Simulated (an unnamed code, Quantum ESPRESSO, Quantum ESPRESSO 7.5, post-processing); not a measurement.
# Mg(0001), 4 layers: capacitance across a vacuum gap

How does the Fermi level of Mg(0001), 4 layers move as charge is added against a counter-electrode?

Calculated with Quantum ESPRESSO 7.5; plane-wave DFT, PBE, GBRV ultrasoft pseudopotentials (geometry by the unnamed code with PAW datasets; geometry under PBE).

**What experiment says.**

For Mg (polycrystalline sample, no single face), “Anisotropic work function of elemental crystals” (2019, arxiv:1902.07811) quotes earlier work: work function, loosely compared (polycrystalline sample, no single face) 3.66 eV.

Most raw output is cut from this account.

## (1) Starting point

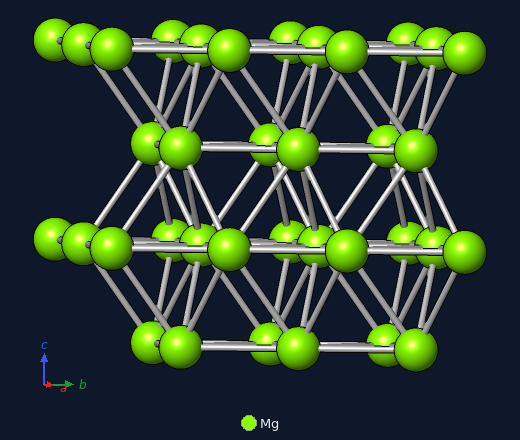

Start, viewed from the side, with the c axis up; magnesium green. 2×3×1 cells are drawn. Some periodic images of atoms are drawn too.

The cell holds 4 atoms: 4 Mg. Its edges and angles: a = 3.210 Å, b = 3.210 Å, c = 22.820 Å, α = 90.0°, β = 90.0°, γ = 60.0°. It derives from Mg. Vacuum lies along c.

## (2) Geometry from the unnamed code

The geometry comes first, from a plane-wave PAW code, so that the later runs on this slab share one structure.

Contents of input.yaml:

```yaml
crystal:
  lattice:
    - [3.21, 0.0, 0.0]
    - [1.605, 2.7799415461, 0.0]
    - [0.0, 0.0, 22.81956]
  atoms:
    - { symbol: Mg, position: [0.6666666667, 0.6666666667, 0.3286654081] }
    - { symbol: Mg, position: [0.0, 0.0, 0.4428884694] }
    - { symbol: Mg, position: [0.6666666667, 0.6666666667, 0.5571115306] }
    - { symbol: Mg, position: [0.0, 0.0, 0.6713345919] }
kpoints:
  mp_grid: { grid: [12, 12, 1] }
hamiltonian:
  xc: pbe
scf:
  occupations: { method: fermi_dirac, width: 0.1 }
  convergence: { dr2_threshold: 1.0e-08 }
efield:
  axis: 3
  dipole_correction: true
  ramp_position: 0.97
  ramp_width: 0.04
relax:
  f_tol: 0.01
  constraints: [{ sites: [0, 1] }]
output:
  write_potential: true
  write_density: true
  volumetric_format: npy
```

Started as:

```
$ dft run input.yaml --threads 4 --pin off --max-ram 8192MiB --backend cpu --events-out ev --progress --plain --runs-dir out
```

The job ended after 4 s (4 threads of Arm Neoverse V2, shared host; peak memory 0.45 GiB).

The steps of the relaxation:

```
step  energy less that of the first step (eV)  largest force component (eV/Å)
   1                                   0.0000                          0.0442
   2                                  -0.0007                          0.0154
   3                                  -0.0008                          0.0007
```

Forces are held to the 6 operations that the run works with; a distortion that breaks them can't arise in this run.

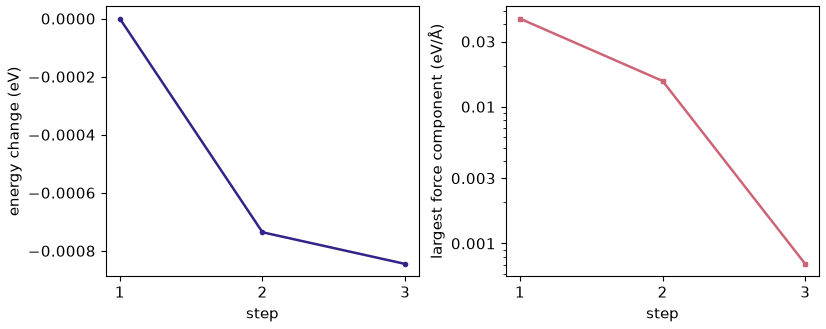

Energy and largest force along the relaxation.

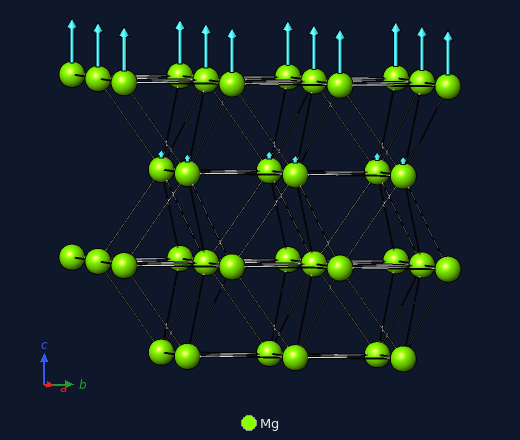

Displacements in the relaxation, exaggerated; the longest in the cell stands for 0.05 Å. 2×3×1 cells are drawn. Some periodic images of atoms are drawn too.

The atoms that moved most (Å):

```
atom     dx     dy     dz  length
 Mg4  0.000  0.000  0.045   0.045
 Mg3  0.000  0.000  0.009   0.009
```

 Held were the atoms numbered 1 and 2; the forces quoted are those on the free ones.

Read from the output:

```
free energy                     : -7694.6148 eV
energy at zero smearing         : -7694.5792 eV
smearing term TS                : 0.07108 eV
Fermi energy                    : 0.5331 eV
symmetry operations             : 6
work function of the upper face : 3.785 eV
work function of the lower face : 3.792 eV
dipole along the normal         : 3.37e-4 e·Å
```

## (3) Ground state: charge -0.0268 e

ESM with bc3 puts vacuum below and a metal electrode at the cell's upper end, z = c/2, which holds the counter charge and sets the zero of potential. tot_charge counts missing electrons, so a negative value adds electrons. The energies and forces that the log prints for charged cells are not used here.

Level of this step: plane-wave DFT, PBE, GBRV ultrasoft pseudopotentials (Quantum ESPRESSO 7.5).

Contents of q0.in:

```
&control
  prefix = 'q0'
  outdir = './out'
  pseudo_dir = './pseudo'
  calculation = 'scf'
  tprnfor = .true.
/
&system
  ibrav = 0
  nat = 4
  ntyp = 1
  ecutwfc = 40
  ecutrho = 200
  occupations = 'smearing'
  smearing = 'mv'
  degauss = 0.02
  assume_isolated = 'esm'
  esm_bc = 'bc3'
  tot_charge = -0.0268
/
&electrons
  conv_thr = 1e-08
  mixing_beta = 0.4
  electron_maxstep = 120
  mixing_mode = 'local-TF'
/
ATOMIC_SPECIES
  Mg  24.3050  mg_pbe_v1.4.uspp.F.UPF
CELL_PARAMETERS angstrom
  3.20999999997226 0.00000000000000 0.00000000000000
  1.60499999998613 2.77994154612402 0.00000000000000
  0.00000000000000 0.00000000000000 22.81956000000000
ATOMIC_POSITIONS crystal
  Mg  0.666666666667 0.666666666667 -0.106588783306
  Mg  0.000000000000 0.000000000000 0.007634277994
  Mg  0.666666666667 0.666666666667 0.122238698035
  Mg  0.000000000000 0.000000000000 0.238054946545
K_POINTS automatic
  12 12 1 0 0 0
```

Started as:

```
$ OMP_NUM_THREADS=1 mpirun -n 4 pw.x -nk 4 -in q0.in > q0.out
```

Read from the output:

* Fermi energy: -1.648 eV
* vacuum line at the lower end of the cell, over the Fermi level: 3.789 eV
* slope of the potential above: -0.5411 eV/Å
* vacuum line at the upper end of the cell, over the Fermi level: 1.649 eV

The potential energy, planar mean oscillates, so the rows of the table below give means over windows of 2.63 Å about each position, cut where the curve ends. Its maxima inside the range that stand out by 2 % of the span (Å: eV): -1.1: 0.980, 1.5: 1.04, 4.1: 1.10, 7.9: 3.31. Its minima: -2.4: -10.9, 0.2: -10.7, 2.7: -10.8, 5.5: -10.9.

Electrostatic potential energy of an electron; zero at the Fermi level. Table of potential energy, planar mean by z; means over each step:

```
 z (Å)  potential energy, planar mean (eV)
-10.10                                3.79
 -7.47                                3.79
 -4.84                                3.24
 -2.21                               -3.76
  0.42                               -3.68
  3.05                               -3.66
  5.68                               -3.56
  8.31                                3.05
 10.94                                2.16
```

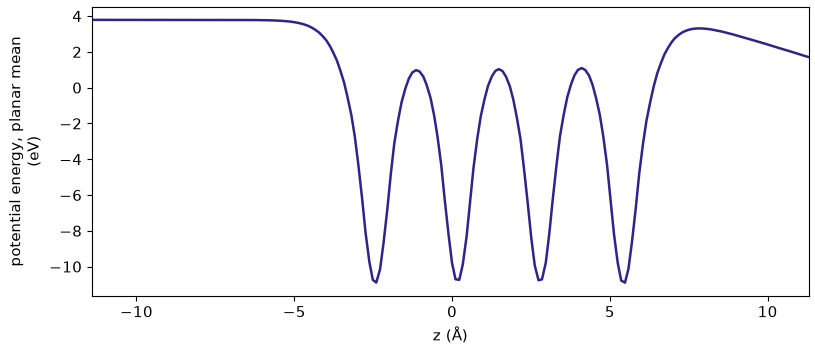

Potential energy, planar mean, plotted against z.

The run needed 21 iterations to bring the estimated error under 1e-08 Ry.

Inside the slab this potential holds the local part of the pseudopotentials, which can be repulsive at the nuclei; only its value in the vacuum has a meaning of its own.

Gauss's law asks for a slope of 180.95 q/A = -0.543 eV/Å in the gap; the run gives -0.541.

## (4) Self-consistent run: charge -0.0134 e

The charge is stepped; where the run before has converged, its density is the start.

q1.in is the input of step 3 with these lines changed:

```diff
@@ -1,3 +1,3 @@
 &control
-  prefix = 'q0'
+  prefix = 'q1'
   outdir = './out'
@@ -18,3 +18,3 @@
   esm_bc = 'bc3'
-  tot_charge = -0.0268
+  tot_charge = -0.0134
 /
@@ -25,2 +25,3 @@
   mixing_mode = 'local-TF'
+  startingpot = 'file'
 /
```

Started as:

```
$ cp -r out/q0.save out/q1.save
$ OMP_NUM_THREADS=1 mpirun -n 4 pw.x -nk 4 -in q1.in > q1.out
```

This step gave:

- Fermi energy: -2.696 eV
- vacuum line at the lower end of the cell, over the Fermi level: 3.784 eV
- slope of the potential above: -0.2705 eV/Å
- vacuum line at the upper end of the cell, over the Fermi level: 2.696 eV

The electrode's potential over the Fermi level goes from 1.649 to 2.696 eV, the far face's from 3.789 to 3.784 eV.

## (5) Ground state

q2.in is the input of step 4 with these lines changed:

```diff
@@ -1,3 +1,3 @@
 &control
-  prefix = 'q1'
+  prefix = 'q2'
   outdir = './out'
@@ -18,3 +18,3 @@
   esm_bc = 'bc3'
-  tot_charge = -0.0134
+  tot_charge = 0.0
 /
```

Started as:

```
$ cp -r out/q1.save out/q2.save
$ OMP_NUM_THREADS=1 mpirun -n 4 pw.x -nk 4 -in q2.in > q2.out
```

This step gave:

| Quantity | Value |
| --- | --- |
| Fermi energy | -3.778 eV |
| vacuum line at the lower end of the cell, over the Fermi level | 3.781 eV |
| slope of the potential above | 4.59e-4 eV/Å |
| vacuum line at the upper end of the cell, over the Fermi level | 3.778 eV |

The run needed 19 iterations to bring the estimated error under 1e-08 Ry.

The electrode's potential over the Fermi level goes from 2.696 to 3.778 eV, the far face's from 3.784 to 3.781 eV.

## (6) SCF with pw.x: charge 0.0134 e

q3.in is the input of step 5 with these lines changed:

```diff
@@ -1,3 +1,3 @@
 &control
-  prefix = 'q2'
+  prefix = 'q3'
   outdir = './out'
@@ -18,3 +18,3 @@
   esm_bc = 'bc3'
-  tot_charge = 0.0
+  tot_charge = 0.0134
 /
```

Started as:

```
$ cp -r out/q2.save out/q3.save
$ OMP_NUM_THREADS=1 mpirun -n 4 pw.x -nk 4 -in q3.in > q3.out
```

Read from the output:

- Fermi energy: -4.888 eV
- vacuum line at the lower end of the cell, over the Fermi level: 3.782 eV
- slope of the potential above: 0.2716 eV/Å
- vacuum line at the upper end of the cell, over the Fermi level: 4.888 eV

The electrode's potential over the Fermi level goes from 3.778 to 4.888 eV, the far face's from 3.781 to 3.782 eV.

## (7) Ground state: charge 0.0268 e

q4.in is the input of step 6 with these lines changed:

```diff
@@ -1,3 +1,3 @@
 &control
-  prefix = 'q3'
+  prefix = 'q4'
   outdir = './out'
@@ -18,3 +18,3 @@
   esm_bc = 'bc3'
-  tot_charge = 0.0134
+  tot_charge = 0.0268
 /
```

Started as:

```
$ cp -r out/q3.save out/q4.save
$ OMP_NUM_THREADS=1 mpirun -n 4 pw.x -nk 4 -in q4.in > q4.out
```

Numbers from this step:

- Fermi energy: -6.021 eV
- vacuum line at the lower end of the cell, over the Fermi level: 3.780 eV
- slope of the potential above: 0.5429 eV/Å
- vacuum line at the upper end of the cell, over the Fermi level: 6.021 eV

The electrode's potential over the Fermi level goes from 4.888 to 6.021 eV, the far face's from 3.782 to 3.780 eV.

## (8) Ground state: charge 0.0535 e

q5.in is the input of step 7 with these lines changed:

```diff
@@ -1,3 +1,3 @@
 &control
-  prefix = 'q4'
+  prefix = 'q5'
   outdir = './out'
@@ -18,3 +18,3 @@
   esm_bc = 'bc3'
-  tot_charge = 0.0268
+  tot_charge = 0.0535
 /
```

Started as:

```
$ cp -r out/q4.save out/q5.save
$ OMP_NUM_THREADS=1 mpirun -n 4 pw.x -nk 4 -in q5.in > q5.out
```

Read from the output:

```
Fermi energy                                                   : -8.334 eV
vacuum line at the lower end of the cell, over the Fermi level : 3.779 eV
slope of the potential above                                   : 1.083 eV/Å
vacuum line at the upper end of the cell, over the Fermi level : 8.332 eV
```

The electrode's potential over the Fermi level goes from 6.021 to 8.332 eV, the far face's from 3.780 to 3.779 eV.

Gauss's law asks for a slope of 180.95 q/A = 1.085 eV/Å in the gap; the run gives 1.083.

Each curve counts from the Fermi level of its own run.

The potential energy (potential at -0.0268 e) oscillates, so the rows of the table below give means over windows of 2.63 Å about each position, cut where the curve ends. Its maxima inside the range that stand out by 2 % of the span (Å: eV): -1.1: 0.980, 1.5: 1.04, 4.1: 1.10, 7.9: 3.31. Its minima: -2.4: -10.9, 0.2: -10.7, 2.7: -10.8, 5.5: -10.9.

The runs together. Table of potential energy by z; means over each step:

```
 z (Å)  potential at -0.0268 e (eV)  potential at -0.0134 e (eV)  potential at 0 e (eV)  potential at 0.0134 e (eV)  potential at 0.0268 e (eV)  potential at 0.0535 e (eV)
-10.10                         3.79                         3.78                   3.78                        3.78                        3.78                        3.78
 -7.47                         3.79                         3.78                   3.78                        3.78                        3.78                        3.78
 -4.84                         3.24                         3.24                   3.24                        3.24                        3.24                        3.23
 -2.21                        -3.76                        -3.76                  -3.76                       -3.76                       -3.76                       -3.76
  0.42                        -3.68                        -3.68                  -3.68                       -3.68                       -3.68                       -3.68
  3.05                        -3.66                        -3.66                  -3.67                       -3.67                       -3.67                       -3.67
  5.68                        -3.56                        -3.56                  -3.56                       -3.57                       -3.57                       -3.56
  8.31                         3.05                         3.31                   3.58                        3.88                        4.19                        4.87
 10.94                         2.16                         2.95                   3.78                        4.63                        5.51                        7.31
```

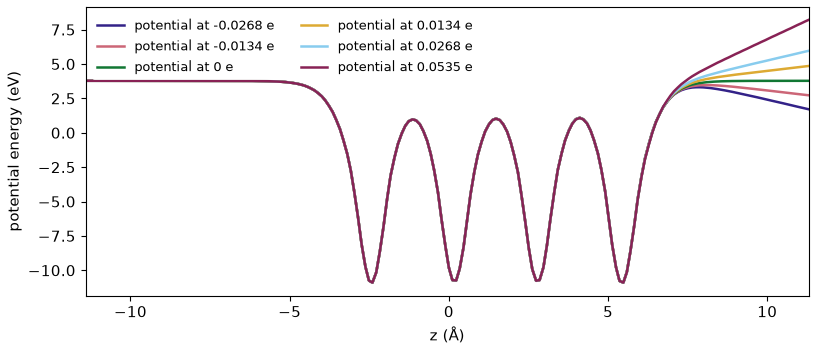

Potential energy, plotted against z.

## (9) Potential against charge, and the capacitance

Numbers from this step:

* mean capacitance (straight-line fit): 2.154 μF/cm²
* effective gap ε₀/C: 4.110 Å

Electrode's potential less the Fermi level against charge of the slab:

```
charge of the slab (1e13 e/cm²)  electrode's potential less the Fermi level (eV)
                          -3.00                                             1.65
                          -1.50                                             2.70
                           0.00                                             3.78
                           1.50                                             4.89
                           3.00                                             6.02
                           6.00                                             8.33
```

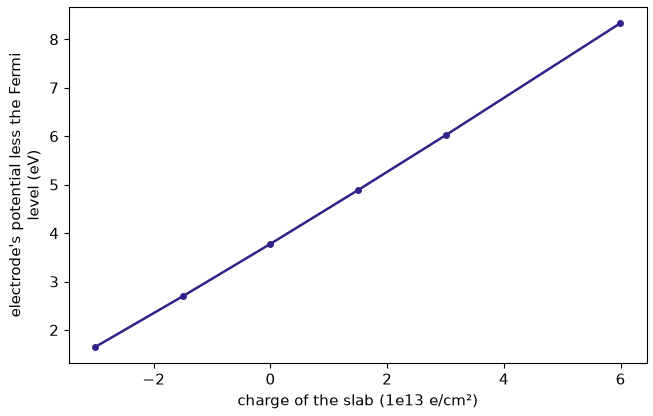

Electrode's potential less the Fermi level, plotted against charge of the slab.

Table of differential capacitance by charge of the slab:

```
charge of the slab (1e13 e/cm²)  differential capacitance (μF/cm²)
                          -2.25                               2.30
                          -0.75                               2.22
                           0.75                               2.17
                           2.25                               2.12
                           4.50                               2.07
```

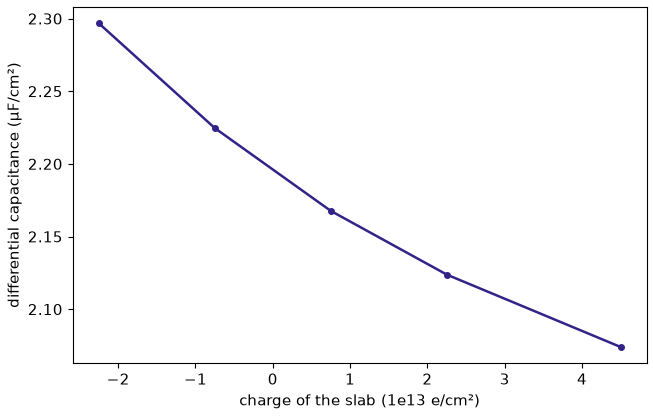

Differential capacitance, plotted against charge of the slab.

## (10) Ground state: constant Fermi level -5.0 eV

GC-SCF turns the question round: the Fermi level is set (gcscf_mu, against the electrode) and the charge is found.

mu0.in is the input of step 8 with these lines changed:

```diff
@@ -1,3 +1,3 @@
 &control
-  prefix = 'q5'
+  prefix = 'mu0'
   outdir = './out'
@@ -18,10 +18,14 @@
   esm_bc = 'bc3'
-  tot_charge = 0.0535
+  lgcscf = .true.
+  gcscf_mu = -5.0
+  gcscf_conv_thr = 0.001
 /
 &electrons
-  conv_thr = 1e-08
-  mixing_beta = 0.4
-  electron_maxstep = 120
-  mixing_mode = 'local-TF'
-  startingpot = 'file'
+  conv_thr = 1e-09
+  mixing_beta = 0.2
+  electron_maxstep = 160
+  mixing_mode = 'TF'
+  diagonalization = 'rmm-davidson'
+  diago_rmm_conv = .false.
+  diago_full_acc = .true.
 /
```

Started as:

```
$ OMP_NUM_THREADS=1 mpirun -n 4 pw.x -nk 4 -in mu0.in > mu0.out
```

This step gave:

```
Fermi energy                                                   : -5.000 eV
charge found by GC-SCF                                         : 0.01476 e
vacuum line at the lower end of the cell, over the Fermi level : 3.778 eV
slope of the potential above                                   : 0.2991 eV/Å
vacuum line at the upper end of the cell, over the Fermi level : 5.000 eV
```

The potential energy, planar mean oscillates, so the rows of the table below give means over windows of 2.5 Å about each position, cut where the curve ends. Its maxima inside the range that stand out by 2 % of the span (Å: eV): -1.1: 0.971, 1.5: 1.03, 4.1: 1.08. Its minima: -2.4: -10.9, 0.2: -10.7, 2.7: -10.8, 5.5: -10.9.

Electrostatic potential energy of an electron; zero at the Fermi level. Table of potential energy, planar mean by z; means over each step:

```
z (Å)  potential energy, planar mean (eV)
-10.0                                3.78
 -7.5                                3.78
 -5.0                                3.42
 -2.5                               -3.95
  0.0                               -3.92
  2.5                               -3.89
  5.0                               -3.91
  7.5                                2.94
 10.0                                4.58
```

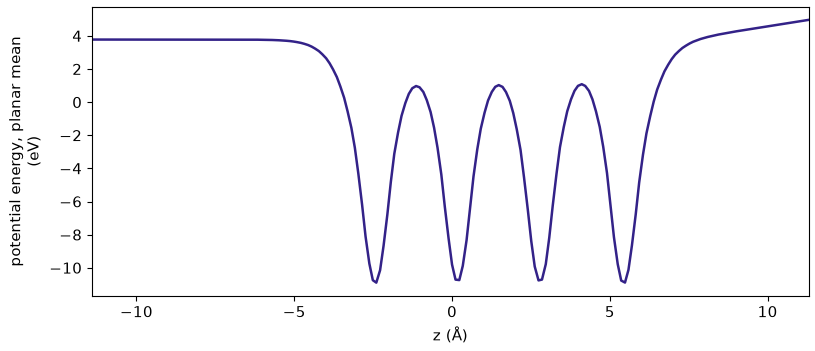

Potential energy, planar mean, plotted against z.

Gauss's law asks for a slope of 180.95 q/A = 0.299 eV/Å in the gap; the run gives 0.299.

## (11) SCF with pw.x: constant Fermi level -3.0 eV

mu1.in is the input of step 10 with these lines changed:

```diff
@@ -1,3 +1,3 @@
 &control
-  prefix = 'mu0'
+  prefix = 'mu1'
   outdir = './out'
@@ -19,3 +19,3 @@
   lgcscf = .true.
-  gcscf_mu = -5.0
+  gcscf_mu = -3.0
   gcscf_conv_thr = 0.001
```

Started as:

```
$ OMP_NUM_THREADS=1 mpirun -n 4 pw.x -nk 4 -in mu1.in > mu1.out
```

Numbers from this step:

```
Fermi energy                                                   : -3 eV
charge found by GC-SCF                                         : -0.009577 e
vacuum line at the lower end of the cell, over the Fermi level : 3.777 eV
slope of the potential above                                   : -0.1932 eV/Å
vacuum line at the upper end of the cell, over the Fermi level : 3.001 eV
```

Gauss's law asks for a slope of 180.95 q/A = -0.194 eV/Å in the gap; the run gives -0.193.

(Continued in part 2 of 2.)

[Logs are printed without paths, hosts, clocks, repeated set-up lines and the standing remarks that a program may print on its own settings, such as how far it seeks lower states.]

[Hosts, paths, dates, database ids (printed as entryN), source tags and the programs' standing remarks are cut or masked in the printed files.]

[Maps of the electrostatic potential energy from the unnamed code leave out the sawtooth potential of an applied field or a dipole correction, so their vacuum need not be flat; planar profiles and work functions include it.]
